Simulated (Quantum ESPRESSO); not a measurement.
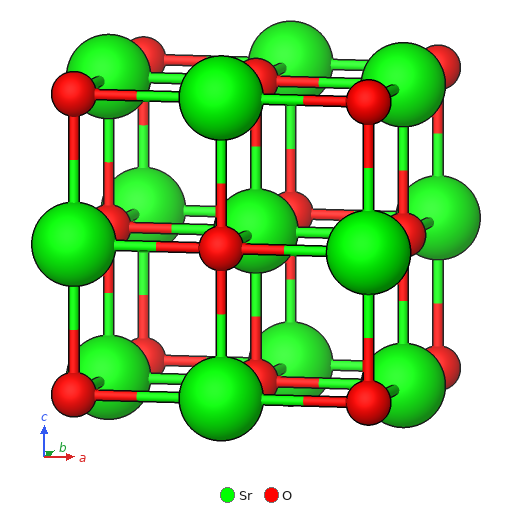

System: SrO, space group Fm-3m (No. 225). The picture shows the conventional cell.

Starting cell:
```
Sr O
1.0
     0.00000    2.56630    2.56630
     2.56630    0.00000    2.56630
     2.56630    2.56630    0.00000
Sr O
1 1
Direct
  0.50000 0.50000 0.50000
  0.00000 0.00000 0.00000
```

How it was computed, with Quantum ESPRESSO 7.5: plane-wave DFT, no spin polarisation; energies at scaled volumes of the given cell, shape and fractions fixed, counted from the fit's minimum, third-order Birch-Murnaghan fit. Level: PBE with D3(BJ).

| setting | value |
| --- | --- |
| k mesh | 9×9×9 |
| occupations | Fermi–Dirac |
| smearing width | 0.05 eV |
| potentials | PseudoDojo 0.4.1 SR PBE standard |
| wave cutoff | 1143 eV |
| density cutoff | 4572 eV |

Predict the energy and pressure against volume. The volume takes the values 15.89, 16.23, 16.56, 16.90, 17.24, 17.58, 17.92 Å³/atom.

A third-order Birch–Murnaghan fit gives V0 = 17.08 Å³/atom, B0 = 89.7 GPa and B′ = 4.5. The energy is 26.73 meV/atom at volume 15.89 Å³/atom and 10.43 meV/atom at 17.92 Å³/atom; the lowest computed point is at volume 17.24 Å³/atom (0.40 meV/atom). The pressure falls from 7.64 GPa at volume 15.89 Å³/atom to −3.87 GPa at 17.92 Å³/atom, and changes sign near 17.08 Å³/atom.

```
volume (Å³/atom)  energy (meV/atom)  pressure (GPa)
           15.89              26.73            7.64
           16.23              13.22            5.16
           16.56               4.66            2.94
           16.90               0.55            0.95
           17.24               0.40           -0.83
           17.58               3.82           -2.43
           17.92              10.43           -3.87
```

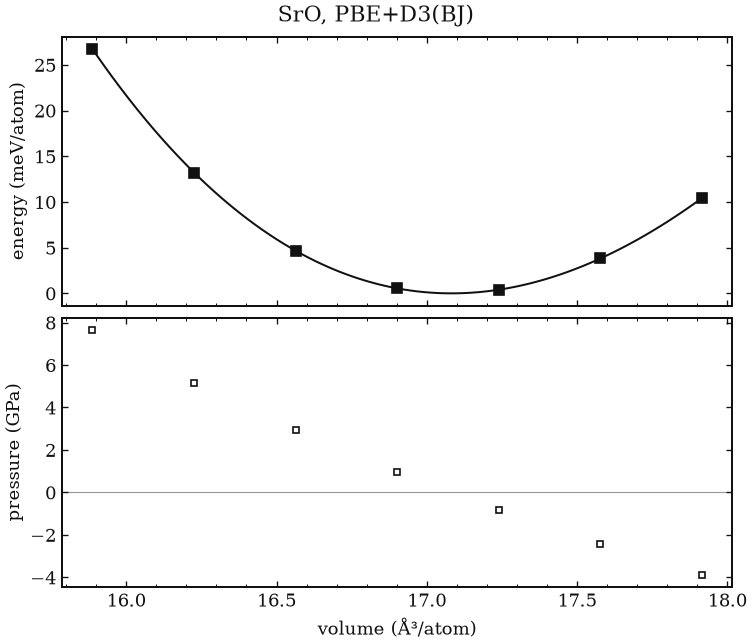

Run time: the PBE+D3(BJ) equation of state behind this (2 atoms in its input) needed 3.6 min of wall time on one thread of Intel Xeon Platinum 8259CL (Skylake/Cascade Lake). Launch command: `OMP_NUM_THREADS=1 pw.x -in pw.in > pw.out`. The host was shared with other jobs.
